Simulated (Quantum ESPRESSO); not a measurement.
# Li2O (Fm-3m): Raman and infrared activity, part 2 of 2

Aim: Raman and infrared lines of Li2O (Fm-3m).

Quantum ESPRESSO 8.0 development, patched; DFT LDA, scalar-relativistic, plane waves, PseudoDojo norm-conserving pseudopotentials.

So far. Step 2 (A first look): A gap of 4.8 eV opens on this mesh, so the crystal is taken as an insulator; the start stands at -6.4 GPa. Step 4 (Ground state): The cell stands at -0.032 GPa, close enough for phonons. The relaxed cell has a = 4.491 Å (conventional setting).

## Step 5: Linear response at Γ

At q = 0 one unit cell holds all displacements; symmetry groups them into irreducible representations that are solved one by one. The response to a field gives ε∞ and the Born charges, which polar modes need. Third-order response adds the Raman tensors.

Contents of ph.in:

```
phonons
 &inputph
    prefix='x',
    outdir='./tmp',
    fildyn='g.dyn',
    tr2_ph=1.0d-18,
    epsil=.true.,
    lraman=.true.,
    elop=.true.,
 /
0.000000000000 0.000000000000 0.000000000000
```

The run is started by

```
$ OMP_NUM_THREADS=1 mpirun -n 4 ph.x -nk 4 -in ph.in > ph.out
```

The program printed:

```text
[banners, grids, parts of the stress and lines that vanish by symmetry left out]
[banner, memory and clock lines left out]
Program PHONON v.8.0dev

[...]
(   1q-points):
[...]
Exchange-correlation= PW
                           (   1   4   0   0   0   0   0)
[...]
kinetic-energy cut-off    =      84.0000  Ry
     charge density cut-off    =     336.0000  Ry
     convergence threshold     =      1.0E-18
[...]
Exchange-correlation= PW
                           (   1   4   0   0   0   0   0)
[...]
q = (   0.0000000   0.0000000   0.0000000 )
     49 Sym.Ops. (with q -> -q+G )
     G cutoff =  306.5151  (  16049 G-vectors)     FFT grid: ( 36, 36, 36)
     number of k points=    29
[...]
Mode symmetry, O_h (m-3m)  point group:
[...]
Dielectric constant
[...]
End of electric fields calculation
          Dielectric constant in cartesian axis
          (       2.897896325       0.000000000      -0.000000000 )
          (       0.000000000       2.897896325      -0.000000000 )
          (      -0.000000000      -0.000000000       2.897896325 )
          Effective charges (d Force / dE) in cartesian axis without acoustic sum rule applied (asr)
           atom    1  Li    Mean Z*:        0.88895
      Ex  (        0.88895        0.00000        0.00000 )
      Ey  (        0.00000        0.88895        0.00000 )
      Ez  (        0.00000        0.00000        0.88895 )
           atom    2  Li    Mean Z*:        0.88895
      Ex  (        0.88895        0.00000       -0.00000 )
      Ey  (        0.00000        0.88895       -0.00000 )
      Ez  (       -0.00000       -0.00000        0.88895 )
           atom    3  O     Mean Z*:       -1.77801
      Ex  (       -1.77801       -0.00000        0.00000 )
      Ey  (       -0.00000       -1.77801       -0.00000 )
      Ez  (        0.00000       -0.00000       -1.77801 )
          Effective charges Sum: Mean:       -0.00011
[...]
Effective charges (d Force / dE) in cartesian axis with asr applied:
           atom    1  Li    Mean Z*:        0.88899
[...]
atom    2  Li    Mean Z*:        0.88899
[...]
atom    3  O     Mean Z*:       -1.77797
[...]
Dielectric constant from finite-differences
          (       2.897844500       0.000000000       0.000000000 )
          (       0.000000000       2.897844500      -0.000000000 )
          (       0.000000000      -0.000000000       2.897844500 )
[...]
(       0.000000000       0.000000000       0.000000000 )
          (       0.000000000       0.000000000       0.000000000 )
          (       0.000000000       0.000000000      -0.000000000 )
          (       0.000000000       0.000000000       0.000000000 )
          (       0.000000000       0.000000000      -0.000000000 )
          (      -0.000000000      -0.000000000       0.000000000 )
          (      -0.000000000       0.000000000      -0.000000000 )
          (      -0.000000000      -0.000000000       0.000000000 )
[...]
(      -0.000000000      -0.000000000      -0.000000000 )
          (       0.000000000      -0.000000000       0.000000000 )
          (      -0.000000000      -0.000000000       0.000000000 )
          (      -0.000000000       0.000000000      -0.000000000 )
          (       0.000000000      -0.000000000       0.000000000 )
[...]
Representation #   1 modes #   1   2   3
[...]
End of self-consistent calculation
     Convergence has been achieved
     Representation #   2 modes #   4   5   6
[...]
End of self-consistent calculation
     Convergence has been achieved
     Representation #   3 modes #   7   8   9
[...]
End of self-consistent calculation
     Convergence has been achieved
[...]
Dielectric constant in cartesian axis
          (       2.897896325       0.000000000      -0.000000000 )
          (       0.000000000       2.897896325      -0.000000000 )
          (      -0.000000000      -0.000000000       2.897896325 )
          Effective charges (d Force / dE) in cartesian axis without acoustic sum rule applied (asr)
           atom    1  Li    Mean Z*:        0.88895
      Ex  (        0.88895        0.00000        0.00000 )
      Ey  (        0.00000        0.88895        0.00000 )
      Ez  (        0.00000        0.00000        0.88895 )
           atom    2  Li    Mean Z*:        0.88895
      Ex  (        0.88895        0.00000       -0.00000 )
      Ey  (        0.00000        0.88895       -0.00000 )
      Ez  (       -0.00000       -0.00000        0.88895 )
           atom    3  O     Mean Z*:       -1.77801
      Ex  (       -1.77801       -0.00000        0.00000 )
      Ey  (       -0.00000       -1.77801       -0.00000 )
      Ez  (        0.00000       -0.00000       -1.77801 )
          Effective charges Sum: Mean:       -0.00011
[...]
Effective charges (d Force / dE) in cartesian axis with asr applied:
           atom    1  Li    Mean Z*:        0.88899
[...]
atom    2  Li    Mean Z*:        0.88899
[...]
atom    3  O     Mean Z*:       -1.77797
[...]
q = (    0.000000000   0.000000000   0.000000000 )
[...]
freq (    1) =      -0.064271 [THz] =      -2.143857 [cm-1]
     freq (    2) =      -0.064271 [THz] =      -2.143857 [cm-1]
     freq (    3) =      -0.064271 [THz] =      -2.143857 [cm-1]
     freq (    4) =      14.420882 [THz] =     481.028847 [cm-1]
     freq (    5) =      14.420882 [THz] =     481.028847 [cm-1]
     freq (    6) =      14.420882 [THz] =     481.028847 [cm-1]
     freq (    7) =      16.872694 [THz] =     562.812497 [cm-1]
     freq (    8) =      16.872694 [THz] =     562.812497 [cm-1]
     freq (    9) =      16.872694 [THz] =     562.812497 [cm-1]
[...]
Mode symmetry, O_h (m-3m)  point group:
     freq (   1-   3) =         -2.1  [cm-1]   --> T_1u G_15  G_4- I
     freq (   4-   6) =        481.0  [cm-1]   --> T_1u G_15  G_4- I
     freq (   7-   9) =        562.8  [cm-1]   --> T_2g G_25' G_5+ R
```

Run time: 1.9 min. Hardware: 4 MPI ranks of Intel Xeon at 2.70GHz, shared host.

Read from the output:

- miss of the charge sum rule: 1.10e-4 e
- largest acoustic frequency at the zone centre before the sum rule: -2.14 cm⁻¹
- highest optical zone-centre mode (no LO-TO term): 562.8 cm⁻¹
- lowest optical zone-centre mode: 481.0 cm⁻¹
- mean high-frequency dielectric constant: 2.898
- largest Born charge in size (third of the trace): 1.778 e

Born charge (rows field, columns displacement), before the sum rule (e), principal values of the symmetric part by kind of site:

| atom | atoms with these values | low | middle | high | mean |
| --- | --- | --- | --- | --- | --- |
| Li1 | 2 | 0.89 | 0.89 | 0.89 | 0.89 |
| O3 | 1 | -1.78 | -1.78 | -1.78 | -1.78 |

In full for Li1:

```
0.89 0.00 0.00
0.00 0.89 0.00
0.00 0.00 0.89
```

High-frequency dielectric tensor:

```
2.90 0.00 0.00
0.00 2.90 0.00
0.00 0.00 2.90
```

The acoustic modes at Γ come out as far as 2.1 cm⁻¹ from zero, where they should vanish, a small numerical error; the Born charges miss their sum rule by 1.1e-4 e, which is good.

## Step 6: Zone-centre analysis

A rigid shift of the crystal must cost nothing, but grids and finite bases break this; the acoustic sum rule is imposed before the matrix is diagonalised again. With Born charges the intensities follow, and the static dielectric tensor.

Contents of dynmat.in:

```
 &input
    fildyn='g.dyn',
    asr='simple',
    fileig='dynmat.eig',
    lperm=.true.,
 /
```

The run is started by

```
$ dynmat.x -in dynmat.in > dynmat.out
```

The program printed:

```text
[banner, memory and clock lines left out]
Program DYNMAT v.8.0dev

     Reading Dynamical Matrix from file g.dyn
     ...Force constants read
     ...epsilon and Z* read
     ...Raman cross sections read
     A direction for q was not specified:TO-LO splitting will be absent

     Polarizability (A^3 units)
     multiply by 0.612508 for Clausius-Mossotti correction (not under assume_isolated = 'mt')
         3.420264    0.000000   -0.000000
         0.000000    3.420264   -0.000000
        -0.000000   -0.000000    3.420264

     IR activities are in (D/A)^2/amu units
     Raman activities are in A^4/amu units
     multiply Raman by 0.140749 for Clausius-Mossotti correction (not under assume_isolated = 'mt')

# mode   [cm-1]    [THz]      IR          Raman   depol.fact
    1     -0.00   -0.0000    0.0000         0.0000    0.6229
    2     -0.00   -0.0000    0.0000         0.0000    0.6627
    3      0.00    0.0000    0.0000         0.0000    0.6947
    4    481.03   14.4210    9.8130         0.0000    0.7243
    5    481.03   14.4210    9.8130         0.0000    0.6571
    6    481.03   14.4210    9.8130         0.0000    0.6866
    7    562.81   16.8726    0.0000         1.4923    0.7500
    8    562.81   16.8726    0.0000         1.4923    0.7500
    9    562.81   16.8726    0.0000         1.4923    0.7500

Electronic dielectric permittivity tensor (relative, adimensional)
         2.897896    0.000000   -0.000000
         0.000000    2.897896   -0.000000
        -0.000000   -0.000000    2.897896

 ... with zone-center polar mode contributions
         6.891911   -0.000000   -0.000000
        -0.000000    6.891911   -0.000000
        -0.000000   -0.000000    6.891911

)
 **************************************************************************
```

The job ended after 0.7 s (1 thread).

Numbers from this step:

* mean static dielectric constant: 6.892

Unit eigenvectors of the mass-weighted matrix after the sum rule; no LO-TO term. Modes at Γ, with each element's share of the kinetic energy:

| mode | frequency (cm⁻¹) | symmetry | Li % | O % |
| --- | --- | --- | --- | --- |
| 1 | 0.0 | acoustic | 46 | 54 |
| 2 | 0.0 | acoustic | 46 | 54 |
| 3 | 0.0 | acoustic | 46 | 54 |
| 4 | 481.0 | T1u | 54 | 46 |
| 5 | 481.0 | T1u | 54 | 46 |
| 6 | 481.0 | T1u | 54 | 46 |
| 7 | 562.8 | T2g | 100 | 0 |
| 8 | 562.8 | T2g | 100 | 0 |
| 9 | 562.8 | T2g | 100 | 0 |

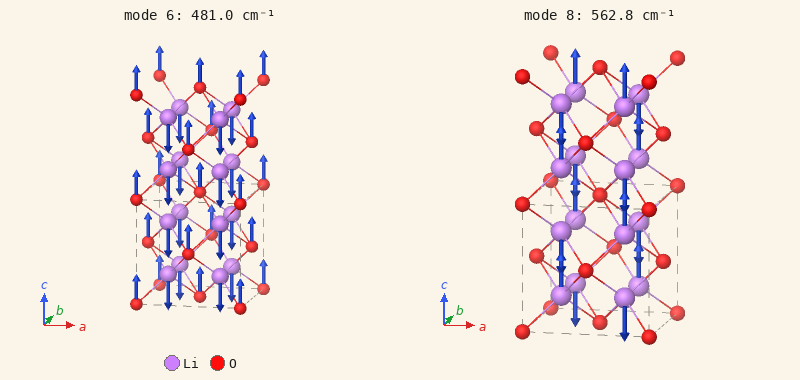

Displacement patterns of modes 6 and 8 at Γ; arrows are exaggerated. 1×1×2 conventional cells are drawn. Some periodic images of atoms are drawn too.

Degenerate modes summed, no LO-TO term. Infrared lines, with heights relative to the strongest:

| position (cm⁻¹) | lines merged | label | IR intensity, relative |
| --- | --- | --- | --- |
| 481 | 3 | T1u | 100 |
| 563 | 3 | T2g | 0.0 |

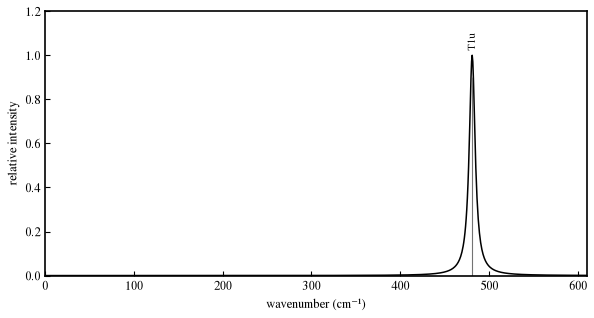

The infrared spectrum, broadened with Lorentzians of width 8 cm⁻¹; bars mark the lines.

Degenerate modes summed. Lines of the Raman spectrum (strongest = 100):

| position (cm⁻¹) | lines merged | label | Raman activity, relative |
| --- | --- | --- | --- |
| 481 | 3 | T1u | 0.0 |
| 563 | 3 | T2g | 100 |

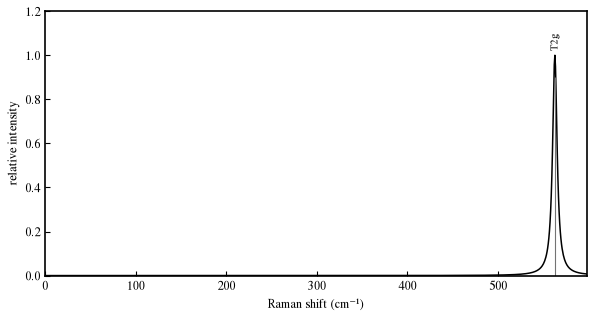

The Raman spectrum, broadened with Lorentzians of width 6 cm⁻¹; bars mark the lines.

Static dielectric tensor (ions relaxed, fixed cell):

```
6.89 0.00 0.00
0.00 6.89 0.00
0.00 0.00 6.89
```

The rule moves no optical mode by more than 0.1 cm⁻¹.

## Step 7: Sum rules set otherwise: a sum rule for molecules or wires on a crystal

This rule also removes rotations, which suits molecules and not a crystal; it is tried to see the harm.

Contents of dynmat.in:

```
 &input
    fildyn='g.dyn',
    asr='zero-dim',
    fileig='dynmat.eig',
    lperm=.true.,
 /
```

The run is started by

```
$ dynmat.x -in dynmat.in > dynmat.out
```

The program printed:

```text
[banner, memory and clock lines left out]
Program DYNMAT v.8.0dev

     Reading Dynamical Matrix from file g.dyn
     ...Force constants read
     ...epsilon and Z* read
     ...Raman cross sections read
     Warning: this looks like a crystal, not a molecule in a box: use asr = 'crystal'
     The molecule is taken as linear (straight within 1e-3 of its length): two rotations are removed
     Acoustic Sum Rule: || Z*(ASR) - Z*(orig)|| =    1.125943E-04
     Acoustic Sum Rule: ||dyn(ASR) - dyn(orig)||=    2.601890E-01
     Message from routine dynmat:
     WARNING: the charges keep any dipole. Ignore the strengths of the modes set to zero; with q typed a rigid rotation may get a frequency
     A direction for q was not specified:TO-LO splitting will be absent

     Polarizability (A^3 units)
     multiply by 0.612508 for Clausius-Mossotti correction (not under assume_isolated = 'mt')
         3.420264    0.000000   -0.000000
         0.000000    3.420264   -0.000000
        -0.000000   -0.000000    3.420264

     IR activities are in (D/A)^2/amu units
     Raman activities are in A^4/amu units
     multiply Raman by 0.140749 for Clausius-Mossotti correction (not under assume_isolated = 'mt')

# mode   [cm-1]    [THz]      IR          Raman   depol.fact
    1     -0.00   -0.0000    6.3190         0.4487    0.7500
    2     -0.00   -0.0000    0.4994         0.0355    0.7500
    3     -0.00   -0.0000    0.3187         0.0226    0.7500
    4      0.00    0.0000    0.3603         0.0256    0.7500
    5      0.00    0.0000    5.8819         0.4176    0.7500
    6    481.02   14.4207    9.8130         0.0000    0.7489
    7    534.08   16.0114    3.1233         1.0173    0.7500
    8    534.08   16.0114    3.1233         1.0173    0.7500
    9    562.81   16.8727    0.0000         1.4923    0.7500

Electronic dielectric permittivity tensor (relative, adimensional)
         2.897896    0.000000   -0.000000
         0.000000    2.897896   -0.000000
        -0.000000   -0.000000    2.897896

 ... with zone-center polar mode contributions
         4.916779   -0.987655   -0.987655
        -0.987655    4.916779    0.987655
        -0.987655    0.987655    4.916779
```

Run time: 0.67 s. Hardware: 1 thread.

The program raised no error, yet the settings are not those of a careful run.

The fault: a sum rule for molecules or wires on a crystal; 2 optical modes are projected out to zero frequency, as if they were rotations, and the static dielectric tensor is spoilt.

For a crystal the rule has to be 'simple' or 'crystal'.

Zone-centre frequencies as printed; negative means imaginary. Modes:

| mode | frequency (cm⁻¹) |
| --- | --- |
| 1 | 0 |
| 2 | 0 |
| 3 | 0 |
| 4 | 0 |
| 5 | 0 |
| 6 | 481 |
| 7 | 534.1 |
| 8 | 534.1 |
| 9 | 562.8 |

## Step 8: Sum rules set otherwise (asr no)

Without the rule the raw error of the acoustic modes shows.

Contents of dynmat.in:

```
 &input
    fildyn='g.dyn',
    asr='no',
    fileig='dynmat.eig',
    lperm=.true.,
 /
```

The run is started by

```
$ dynmat.x -in dynmat.in > dynmat.out
```

The program printed:

```text
[banner, memory and clock lines left out]
Program DYNMAT v.8.0dev

     Reading Dynamical Matrix from file g.dyn
     ...Force constants read
     ...epsilon and Z* read
     ...Raman cross sections read
     A direction for q was not specified:TO-LO splitting will be absent

     Polarizability (A^3 units)
     multiply by 0.612508 for Clausius-Mossotti correction (not under assume_isolated = 'mt')
         3.420264    0.000000   -0.000000
         0.000000    3.420264   -0.000000
        -0.000000   -0.000000    3.420264

     IR activities are in (D/A)^2/amu units
     Raman activities are in A^4/amu units
     multiply Raman by 0.140749 for Clausius-Mossotti correction (not under assume_isolated = 'mt')

# mode   [cm-1]    [THz]      IR          Raman   depol.fact
    1     -2.14   -0.0642    0.0000         0.0000    0.6559
    2     -2.14   -0.0642    0.0000         0.0000    0.7157
    3     -2.14   -0.0642    0.0000         0.0000    0.6330
    4    481.03   14.4209    9.8128         0.0000    0.7209
    5    481.03   14.4209    9.8128         0.0000    0.6654
    6    481.03   14.4209    9.8128         0.0000    0.7364
    7    562.81   16.8727    0.0000         1.4923    0.7500
    8    562.81   16.8727    0.0000         1.4923    0.7500
    9    562.81   16.8727    0.0000         1.4923    0.7500

Electronic dielectric permittivity tensor (relative, adimensional)
         2.897896    0.000000   -0.000000
         0.000000    2.897896   -0.000000
        -0.000000   -0.000000    2.897896

 ... with zone-center polar mode contributions
         6.891869   -0.000000    0.000000
        -0.000000    6.891869    0.000000
         0.000000    0.000000    6.891869

)
 **************************************************************************
```

Elapsed: 0.68 s, on 1 thread.

Zone-centre frequencies as printed; negative means imaginary. Modes:

| mode | frequency (cm⁻¹) |
| --- | --- |
| 1 | -2.14 |
| 2 | -2.14 |
| 3 | -2.14 |
| 4 | 481 |
| 5 | 481 |
| 6 | 481 |
| 7 | 562.8 |
| 8 | 562.8 |
| 9 | 562.8 |

Against the first rule no mode moves by more than 2.2 cm⁻¹.

## Step 9: The LO-TO splitting (1 0 0)

A longitudinal polar mode sets up a macroscopic field that stiffens it; the term hangs on the direction from which q goes to zero.

Contents of dynmat.in:

```
 &input
    fildyn='g.dyn',
    asr='simple',
    fileig='dynmat.eig',
    q(1)=1.0,
    q(2)=0.0,
    q(3)=0.0,
 /
```

The run is started by

```
$ dynmat.x -in dynmat.in > dynmat.out
```

The program printed:

```text
[banner, memory and clock lines left out]
Program DYNMAT v.8.0dev

     Reading Dynamical Matrix from file g.dyn
     ...Force constants read
     ...epsilon and Z* read
     ...Raman cross sections read

     Polarizability (A^3 units)
     multiply by 0.612508 for Clausius-Mossotti correction (not under assume_isolated = 'mt')
         3.420264    0.000000   -0.000000
         0.000000    3.420264   -0.000000
        -0.000000   -0.000000    3.420264

     IR activities are in (D/A)^2/amu units
     Raman activities are in A^4/amu units
     multiply Raman by 0.140749 for Clausius-Mossotti correction (not under assume_isolated = 'mt')

# mode   [cm-1]    [THz]      IR          Raman   depol.fact
    1     -0.00   -0.0000    0.0000         0.0000    0.6751
    2      0.00    0.0000    0.0000         0.0000    0.6520
    3      0.00    0.0000    0.0000         0.0000    0.7429
    4    481.03   14.4210    9.8130         0.0000    0.6621
    5    481.03   14.4210    9.8130         0.0000    0.6827
    6    562.81   16.8726    0.0000         1.4923    0.7500
    7    562.81   16.8726    0.0000         1.4923    0.7500
    8    562.81   16.8726    0.0000         1.4923    0.7500
    9    741.83   22.2394    9.8130         0.0000    0.7366

[end of the log left out, with the tail of the file of modes that dynmat.x writes under the same name]
```

Run time: 0.69 s. Hardware: 1 thread.

This step gave:

```
highest mode moved by the LO-TO term : 741.8 cm⁻¹
```

Zone-centre frequencies as printed; negative means imaginary. Modes:

| mode | frequency (cm⁻¹) |
| --- | --- |
| 1 | 0 |
| 2 | 0 |
| 3 | 0 |
| 4 | 481 |
| 5 | 481 |
| 6 | 562.8 |
| 7 | 562.8 |
| 8 | 562.8 |
| 9 | 741.8 |

The field moves one mode, from 481 to 742 cm⁻¹; the others stay.

## Step 10: What came out

```
space group after relaxation                                           : Fm-3m
volume per atom                                                        : 7.55 Å³
gap on the k-mesh                                                      : 4.98 eV
highest optical zone-centre mode (no LO-TO term)                       : 562.8 cm⁻¹
lowest optical zone-centre mode                                        : 481.0 cm⁻¹
highest mode moved by the LO-TO term                                   : 741.8 cm⁻¹
mean high-frequency dielectric constant                                : 2.90
largest Born charge in size (third of the trace)                       : 1.78 e
mean static dielectric constant                                        : 6.89
imaginary optical modes at the zone centre (no q mesh in this session) : none
```

In words: The largest Raman activity of Li2O (Fm-3m) lies at 563 cm⁻¹ and the strongest infrared line at 481 cm⁻¹ (transverse modes). At the LDA level the optical modes of Li2O (Fm-3m) at the zone centre (no LO-TO term) run from 481 to 563 cm⁻¹. Along the directions run, the highest mode that the macroscopic field moves lies at 742 cm⁻¹. Lattice motion raises the mean dielectric constant from 2.898 to 6.892. The Born charge of Li is 0.8890 e against a formal charge of +1, somewhat under it. Of the 6 optical modes, 3 are infrared active alone and 3 are Raman active alone; inversion symmetry keeps the two sets apart. These are harmonic frequencies at zero temperature: anharmonic shifts and linewidths and thermal expansion are left out. The build is a development version in which the Raman tensors of release 7.5 are mended; dynmat.x leaves out the electro-optic term of LO lines.

Calculation against experiment:

```
              quantity  measured  LDA PseudoDojo norm-conserving, Quantum ESPRESSO
Raman mode, T2g (cm⁻¹)       520                                      563 (+8.2 %)
```

Measured values from arxiv:2306.08735 (2023).

How well it matches: The Raman mode is off by +8.2 %: a clear miss. The grades are ours: good and fair within 3 and 7 % for the Raman mode. Zero-point motion and thermal expansion are not in the computed Raman mode.

[Host names and launcher messages were left out of these logs when they were recorded.]

[Logs are printed without paths, hosts, clocks, repeated set-up lines and the standing remarks that a program may print on its own settings, such as how far it seeks lower states.]

[Hosts, paths, dates, database ids (printed as entryN), source tags and the programs' standing remarks are cut or masked in the printed files.]
